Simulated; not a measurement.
**GaSiH (triplet): PBE, BLYP, r2SCAN, B97M-V, PBE0, B3LYP over vertical spin and charge gaps, def2-QZVPP**

Aim: run GaSiH (triplet) with these functionals over vertical spin and charge gaps, and hold them against the top wave-function level at the same points.

The runs use an electronic-structure code, Gaussian basis; def2-QZVPP, all electrons in the functionals.

Plan: PBE, BLYP, r2SCAN, B97M-V, PBE0, B3LYP, at charge 0, triplet; charge 0, singlet; charge 0, quintet; charge 1, doublet; charge 1, quartet.

10 further runs of the same task are left out: 10 set aside as unsound or not needed.

## (1) What is computed

The geometry is a PBE0/def2-TZVP stationary point (not a proven minimum). No spin-orbit coupling is included. The filled d shell of Ga may be among the frozen orbitals whatever the setting's name suggests; the logs give the count.

3 atoms, charge 0, spin multiplicity 3.

Atoms are counted from 1 here; the program's logs count them from 0.

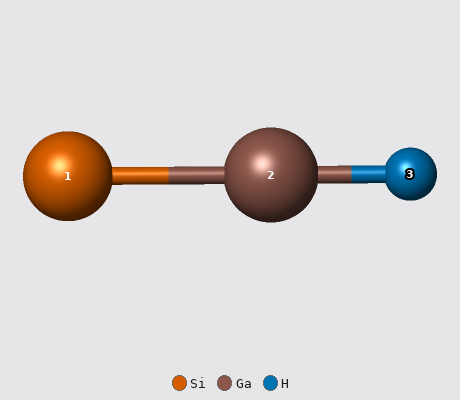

The structure; silicon orange, gallium brown, hydrogen blue; atoms are numbered from 1 in the order of the file.

No dispersion term is added; B97M-V holds VV10 nonlocal correlation. B3LYP takes the VWN-RPA correlation.

The geometry shown and the zero of energy belong to the point charge 0, triplet. The yardstick, RCCSD(T), and other wave-function levels (R restricted, U unrestricted, valence and pair active spaces) come from earlier runs.

## (2) PBE, charge 0, triplet

File in.yaml:

```yaml
crystal:
  periodic: [false, false, false]
  atoms:
    - {symbol: Si, position_ang: [0.000000, 0.000000, 2.057200]}
    - {symbol: Ga, position_ang: [0.000000, 0.000000, -0.240000]}
    - {symbol: H, position_ang: [0.000000, 0.000000, -1.817200]}
basis:
  gaussian: {orbitals: "def2-QZVPP.json"}
magnetization: {spin_polarized: true, initial_magnetization: 2}
hamiltonian: {xc: {name: PBE}}
output: {orbitals: {seedname: orbitals}}
```

On the command line:

```
$ dft run in.yaml --threads 1 --pin off --events-out ev --progress --plain --max-ram 2393MiB
```

What it wrote (excerpt; [...] marks lines left out):

```text
Functional definition: PBE
  name "PBE"
  cite "Perdew, Burke & Ernzerhof, Phys. Rev. Lett. 77, 3865 (1996) doi:10.1103/PhysRevLett.77.3865"
  parent pbe
[...]
928 factors; their error is unknown
[...]
mean field -60259.26707863 eV, -2214.4872199416 hartree, gradient 1.3e-5 eV, S^2 2.006465; 0 other end points of the search recorded, 0 dependent functions left out
reference -60259.26712156 eV, -2214.4872215190 hartree; 24, 22 occupied and 165, 167 virtual orbitals, 928 factors
Total energy: -60259.26712156 eV, -2214.4872215190 hartree
```

It took 6 s on 1 thread of Arm Neoverse V1, shared host.

From the report: ⟨S²⟩ of the determinant 2.006 (pure triplet: 2.00).

## (3) PBE, charge 0, singlet

in.yaml: that of step 2 with these lines changed.

```diff
@@ -8,3 +8,3 @@
   gaussian: {orbitals: "def2-QZVPP.json"}
-magnetization: {spin_polarized: true, initial_magnetization: 2}
+magnetization: {spin_polarized: true, initial_magnetization: 0}
 hamiltonian: {xc: {name: PBE}}
```

Launched as before.

What it wrote (excerpt; [...] marks lines left out):

```text
Functional definition: PBE
  name "PBE"
  cite "Perdew, Burke & Ernzerhof, Phys. Rev. Lett. 77, 3865 (1996) doi:10.1103/PhysRevLett.77.3865"
  parent pbe
[...]
928 factors; their error is unknown
[...]
mean field -60259.07392596 eV, -2214.4801217116 hartree, gradient 2.1e-5 eV, S^2 1.009006; 9 other end points of the search recorded, 0 dependent functions left out
reference -60259.07396596 eV, -2214.4801231818 hartree; 23, 23 occupied and 166, 166 virtual orbitals, 928 factors
Total energy: -60259.07396596 eV, -2214.4801231818 hartree
```

Run time: 40 s. Hardware: 1 thread of Arm Neoverse V1, shared host; peak memory 0.44 GiB.

From the report: ⟨S²⟩ of the determinant 1.009 (pure singlet: 0.00). The determinant is far from a pure spin state, so its energy mixes those of several spin states (harmless only where they are near-degenerate, as at dissociation).

From charge 0, triplet: +18.6 kJ/mol.

## (4) PBE, charge 0, quintet

in.yaml: that of step 3 with these lines changed.

```diff
@@ -8,3 +8,3 @@
   gaussian: {orbitals: "def2-QZVPP.json"}
-magnetization: {spin_polarized: true, initial_magnetization: 0}
+magnetization: {spin_polarized: true, initial_magnetization: 4}
 hamiltonian: {xc: {name: PBE}}
```

The command is unchanged.

What it wrote (excerpt; [...] marks lines left out):

```text
Functional definition: PBE
  name "PBE"
  cite "Perdew, Burke & Ernzerhof, Phys. Rev. Lett. 77, 3865 (1996) doi:10.1103/PhysRevLett.77.3865"
  parent pbe
[...]
928 factors; their error is unknown
[...]
mean field -60255.98127096 eV, -2214.3664687369 hartree, gradient 1.3e-5 eV, S^2 6.002179; 7 other end points of the search recorded, 0 dependent functions left out
reference -60255.98131400 eV, -2214.3664703186 hartree; 25, 21 occupied and 164, 168 virtual orbitals, 928 factors
Total energy: -60255.98131400 eV, -2214.3664703186 hartree
```

Wall time 26 s (1 thread of Arm Neoverse V1, shared host); peak memory 0.39 GiB.

From the report: ⟨S²⟩ of the determinant 6.002 (pure quintet: 6.00).

From charge 0, triplet: +317.0 kJ/mol.

## (5) PBE, charge 1, doublet

in.yaml: that of step 4 with these lines changed.

```diff
@@ -8,3 +8,4 @@
   gaussian: {orbitals: "def2-QZVPP.json"}
-magnetization: {spin_polarized: true, initial_magnetization: 4}
+total_charge: 1
+magnetization: {spin_polarized: true, initial_magnetization: 1}
 hamiltonian: {xc: {name: PBE}}
```

Launched as before.

What it wrote (excerpt; [...] marks lines left out):

```text
Functional definition: PBE
  name "PBE"
  cite "Perdew, Burke & Ernzerhof, Phys. Rev. Lett. 77, 3865 (1996) doi:10.1103/PhysRevLett.77.3865"
  parent pbe
[...]
928 factors; their error is unknown
[...]
mean field -60251.38111198 eV, -2214.1974160122 hartree, gradient 2.3e-6 eV, S^2 0.754320; 8 other end points of the search recorded, 0 dependent functions left out
reference -60251.38115766 eV, -2214.1974176912 hartree; 23, 22 occupied and 166, 167 virtual orbitals, 928 factors
Total energy: -60251.38115766 eV, -2214.1974176912 hartree
```

Wall time 30 s (1 thread of Arm Neoverse V1, shared host); peak memory 0.44 GiB.

From the report: ⟨S²⟩ of the determinant 0.754 (pure doublet: 0.75).

From charge 0, triplet: +760.9 kJ/mol.

## (6) PBE, charge 1, quartet

in.yaml: that of step 5 with these lines changed.

```diff
@@ -9,3 +9,3 @@
 total_charge: 1
-magnetization: {spin_polarized: true, initial_magnetization: 1}
+magnetization: {spin_polarized: true, initial_magnetization: 3}
 hamiltonian: {xc: {name: PBE}}
```

The command is unchanged.

What it wrote (excerpt; [...] marks lines left out):

```text
Functional definition: PBE
  name "PBE"
  cite "Perdew, Burke & Ernzerhof, Phys. Rev. Lett. 77, 3865 (1996) doi:10.1103/PhysRevLett.77.3865"
  parent pbe
[...]
928 factors; their error is unknown
[...]
mean field -60250.62189051 eV, -2214.1695151379 hartree, gradient 7.7e-5 eV, S^2 3.751765; 0 other end points of the search recorded, 0 dependent functions left out
reference -60250.62194063 eV, -2214.1695169798 hartree; 24, 21 occupied and 165, 168 virtual orbitals, 928 factors
Total energy: -60250.62194063 eV, -2214.1695169798 hartree
```

Wall time 6 s (1 thread of Arm Neoverse V1, shared host).

From the report: ⟨S²⟩ of the determinant 3.752 (pure quartet: 3.75).

From charge 0, triplet: +834.1 kJ/mol.

## (7) BLYP, charge 0, triplet

in.yaml: that of step 6 with these lines changed.

```diff
@@ -8,5 +8,3 @@
   gaussian: {orbitals: "def2-QZVPP.json"}
-total_charge: 1
-magnetization: {spin_polarized: true, initial_magnetization: 3}
-hamiltonian: {xc: {name: PBE}}
-output: {orbitals: {seedname: orbitals}}
+magnetization: {spin_polarized: true, initial_magnetization: 2}
+hamiltonian: {xc: {name: BLYP}}
```

Same command.

What it wrote (excerpt; [...] marks lines left out):

```text
Functional definition: BLYP
  name "BLYP"
  cite "Becke, Phys. Rev. A 38, 3098 (1988) doi:10.1103/PhysRevA.38.3098"
  cite "Lee, Yang & Parr, Phys. Rev. B 37, 785 (1988) doi:10.1103/PhysRevB.37.785"
[...]
928 factors; their error is unknown
[...]
mean field -60273.28470561 eV, -2215.0023582316 hartree, gradient 4.6e-5 eV, S^2 2.004162; 0 other end points of the search recorded, 0 dependent functions left out
reference -60273.28497870 eV, -2215.0023682673 hartree; 24, 22 occupied and 165, 167 virtual orbitals, 928 factors
Total energy: -60273.28497870 eV, -2215.0023682673 hartree
```

Wall time 7 s (1 thread of Arm Neoverse V1, shared host).

From the report: ⟨S²⟩ of the determinant 2.004 (pure triplet: 2.00).

## (8) BLYP, charge 0, singlet

in.yaml: that of step 7 with these lines changed.

```diff
@@ -8,3 +8,3 @@
   gaussian: {orbitals: "def2-QZVPP.json"}
-magnetization: {spin_polarized: true, initial_magnetization: 2}
+magnetization: {spin_polarized: true, initial_magnetization: 0}
 hamiltonian: {xc: {name: BLYP}}
```

Launched as before.

What it wrote (excerpt; [...] marks lines left out):

```text
Functional definition: BLYP
  name "BLYP"
  cite "Becke, Phys. Rev. A 38, 3098 (1988) doi:10.1103/PhysRevA.38.3098"
  cite "Lee, Yang & Parr, Phys. Rev. B 37, 785 (1988) doi:10.1103/PhysRevB.37.785"
[...]
928 factors; their error is unknown
[...]
mean field -60273.15571943 eV, -2214.9976180769 hartree, gradient 1.5e-5 eV, S^2 1.006324; 9 other end points of the search recorded, 0 dependent functions left out
reference -60273.15598960 eV, -2214.9976280053 hartree; 23, 23 occupied and 166, 166 virtual orbitals, 928 factors
Total energy: -60273.15598960 eV, -2214.9976280053 hartree
```

Run time: 38 s. Hardware: 1 thread of Arm Neoverse V1, shared host; peak memory 0.44 GiB.

From the report: ⟨S²⟩ of the determinant 1.006 (pure singlet: 0.00). The determinant is far from a pure spin state, so its energy mixes those of several spin states (harmless only where they are near-degenerate, as at dissociation).

From charge 0, triplet: +12.4 kJ/mol.

## (9) BLYP, charge 0, quintet

in.yaml: that of step 8 with these lines changed.

```diff
@@ -8,3 +8,3 @@
   gaussian: {orbitals: "def2-QZVPP.json"}
-magnetization: {spin_polarized: true, initial_magnetization: 0}
+magnetization: {spin_polarized: true, initial_magnetization: 4}
 hamiltonian: {xc: {name: BLYP}}
```

Same command.

What it wrote (excerpt; [...] marks lines left out):

```text
Functional definition: BLYP
  name "BLYP"
  cite "Becke, Phys. Rev. A 38, 3098 (1988) doi:10.1103/PhysRevA.38.3098"
  cite "Lee, Yang & Parr, Phys. Rev. B 37, 785 (1988) doi:10.1103/PhysRevB.37.785"
[...]
928 factors; their error is unknown
[...]
mean field -60269.76913167 eV, -2214.8731632722 hartree, gradient 1.1e-5 eV, S^2 6.001746; 7 other end points of the search recorded, 0 dependent functions left out
reference -60269.76939847 eV, -2214.8731730768 hartree; 25, 21 occupied and 164, 168 virtual orbitals, 928 factors
Total energy: -60269.76939847 eV, -2214.8731730768 hartree
```

Run time: 28 s. Hardware: 1 thread of Arm Neoverse V1, shared host; peak memory 0.39 GiB.

From the report: ⟨S²⟩ of the determinant 6.002 (pure quintet: 6.00).

From charge 0, triplet: +339.2 kJ/mol.

## (10) BLYP, charge 1, doublet

in.yaml: that of step 9 with these lines changed.

```diff
@@ -8,3 +8,4 @@
   gaussian: {orbitals: "def2-QZVPP.json"}
-magnetization: {spin_polarized: true, initial_magnetization: 4}
+total_charge: 1
+magnetization: {spin_polarized: true, initial_magnetization: 1}
 hamiltonian: {xc: {name: BLYP}}
```

Launched as before.

What it wrote (excerpt; [...] marks lines left out):

```text
Functional definition: BLYP
  name "BLYP"
  cite "Becke, Phys. Rev. A 38, 3098 (1988) doi:10.1103/PhysRevA.38.3098"
  cite "Lee, Yang & Parr, Phys. Rev. B 37, 785 (1988) doi:10.1103/PhysRevB.37.785"
[...]
928 factors; their error is unknown
[...]
mean field -60265.65425325 eV, -2214.7219442794 hartree, gradient 1.4e-5 eV, S^2 0.753093; 10 other end points of the search recorded, 0 dependent functions left out
reference -60265.65454675 eV, -2214.7219550653 hartree; 23, 22 occupied and 166, 167 virtual orbitals, 928 factors
Total energy: -60265.65454675 eV, -2214.7219550653 hartree
```

Wall time 36 s (1 thread of Arm Neoverse V1, shared host); peak memory 0.44 GiB.

From the report: ⟨S²⟩ of the determinant 0.753 (pure doublet: 0.75).

From charge 0, triplet: +736.2 kJ/mol.

## (11) BLYP, charge 1, quartet

in.yaml: that of step 10 with these lines changed.

```diff
@@ -9,3 +9,3 @@
 total_charge: 1
-magnetization: {spin_polarized: true, initial_magnetization: 1}
+magnetization: {spin_polarized: true, initial_magnetization: 3}
 hamiltonian: {xc: {name: BLYP}}
```

Same command.

What it wrote (excerpt; [...] marks lines left out):

```text
Functional definition: BLYP
  name "BLYP"
  cite "Becke, Phys. Rev. A 38, 3098 (1988) doi:10.1103/PhysRevA.38.3098"
  cite "Lee, Yang & Parr, Phys. Rev. B 37, 785 (1988) doi:10.1103/PhysRevB.37.785"
[...]
928 factors; their error is unknown
[...]
mean field -60264.66015711 eV, -2214.6854119199 hartree, gradient 7.8e-6 eV, S^2 3.752172; 0 other end points of the search recorded, 0 dependent functions left out
reference -60264.66044839 eV, -2214.6854226243 hartree; 24, 21 occupied and 165, 168 virtual orbitals, 928 factors
Total energy: -60264.66044839 eV, -2214.6854226243 hartree
```

Wall time 7 s (1 thread of Arm Neoverse V1, shared host).

From the report: ⟨S²⟩ of the determinant 3.752 (pure quartet: 3.75).

From charge 0, triplet: +832.1 kJ/mol.

## (12) r2SCAN, charge 0, triplet

in.yaml: that of step 11 with these lines changed.

```diff
@@ -8,4 +8,3 @@
   gaussian: {orbitals: "def2-QZVPP.json"}
-total_charge: 1
-magnetization: {spin_polarized: true, initial_magnetization: 3}
-hamiltonian: {xc: {name: BLYP}}
+magnetization: {spin_polarized: true, initial_magnetization: 2}
+hamiltonian: {xc: {name: r2SCAN}}
```

Launched as before.

What it wrote (excerpt; [...] marks lines left out):

```text
Functional definition: r2SCAN
  name "r2SCAN"
  cite "Furness, Kaplan, Ning, Perdew & Sun, J. Phys. Chem. Lett. 11, 8208 (2020) doi:10.1021/acs.jpclett.0c02405"
  cite "Furness, Kaplan, Ning, Perdew & Sun, J. Phys. Chem. Lett. 11, 9248 (2020) doi:10.1021/acs.jpclett.0c03077"
  parent r2scan
[...]
928 factors; their error is unknown
[...]
mean field -60269.99847773 eV, -2214.8815915844 hartree, gradient 2.4e-5 eV, S^2 2.014693; 0 other end points of the search recorded, 0 dependent functions left out
reference -60269.99849802 eV, -2214.8815923298 hartree; 24, 22 occupied and 165, 167 virtual orbitals, 928 factors
Total energy: -60269.99849802 eV, -2214.8815923298 hartree
```

Run time: 16 s. Hardware: 1 thread of Arm Neoverse V1, shared host; peak memory 0.27 GiB.

From the report: ⟨S²⟩ of the determinant 2.015 (pure triplet: 2.00).

## (13) r2SCAN, charge 0, singlet

in.yaml: that of step 12 with these lines changed.

```diff
@@ -8,3 +8,3 @@
   gaussian: {orbitals: "def2-QZVPP.json"}
-magnetization: {spin_polarized: true, initial_magnetization: 2}
+magnetization: {spin_polarized: true, initial_magnetization: 0}
 hamiltonian: {xc: {name: r2SCAN}}
```

Same command.

What it wrote (excerpt; [...] marks lines left out):

```text
Functional definition: r2SCAN
  name "r2SCAN"
  cite "Furness, Kaplan, Ning, Perdew & Sun, J. Phys. Chem. Lett. 11, 8208 (2020) doi:10.1021/acs.jpclett.0c02405"
  cite "Furness, Kaplan, Ning, Perdew & Sun, J. Phys. Chem. Lett. 11, 9248 (2020) doi:10.1021/acs.jpclett.0c03077"
  parent r2scan
[...]
928 factors; their error is unknown
[...]
mean field -60269.88074615 eV, -2214.8772650287 hartree, gradient 2.6e-5 eV, S^2 1.019567; 9 other end points of the search recorded, 0 dependent functions left out
reference -60269.88076679 eV, -2214.8772657871 hartree; 23, 23 occupied and 166, 166 virtual orbitals, 928 factors
Total energy: -60269.88076679 eV, -2214.8772657871 hartree
```

Wall time 1.9 min (1 thread of Arm Neoverse V1, shared host); peak memory 0.53 GiB.

From the report: ⟨S²⟩ of the determinant 1.020 (pure singlet: 0.00). The determinant is far from a pure spin state, so its energy mixes those of several spin states (harmless only where they are near-degenerate, as at dissociation).

From charge 0, triplet: +11.4 kJ/mol.

## (14) r2SCAN, charge 0, quintet

in.yaml: that of step 13 with these lines changed.

```diff
@@ -8,3 +8,3 @@
   gaussian: {orbitals: "def2-QZVPP.json"}
-magnetization: {spin_polarized: true, initial_magnetization: 0}
+magnetization: {spin_polarized: true, initial_magnetization: 4}
 hamiltonian: {xc: {name: r2SCAN}}
```

The command is unchanged.

What it wrote (excerpt; [...] marks lines left out):

```text
Functional definition: r2SCAN
  name "r2SCAN"
  cite "Furness, Kaplan, Ning, Perdew & Sun, J. Phys. Chem. Lett. 11, 8208 (2020) doi:10.1021/acs.jpclett.0c02405"
  cite "Furness, Kaplan, Ning, Perdew & Sun, J. Phys. Chem. Lett. 11, 9248 (2020) doi:10.1021/acs.jpclett.0c03077"
  parent r2scan
[...]
928 factors; their error is unknown
[...]
mean field -60266.88637110 eV, -2214.7672237752 hartree, gradient 3.8e-5 eV, S^2 6.005876; 7 other end points of the search recorded, 0 dependent functions left out
reference -60266.88639131 eV, -2214.7672245178 hartree; 25, 21 occupied and 164, 168 virtual orbitals, 928 factors
Total energy: -60266.88639131 eV, -2214.7672245178 hartree
```

Run time: 48 s. Hardware: 1 thread of Arm Neoverse V1, shared host; peak memory 0.44 GiB.

From the report: ⟨S²⟩ of the determinant 6.006 (pure quintet: 6.00).

From charge 0, triplet: +300.3 kJ/mol.

(Continued in part 2 of 3.)
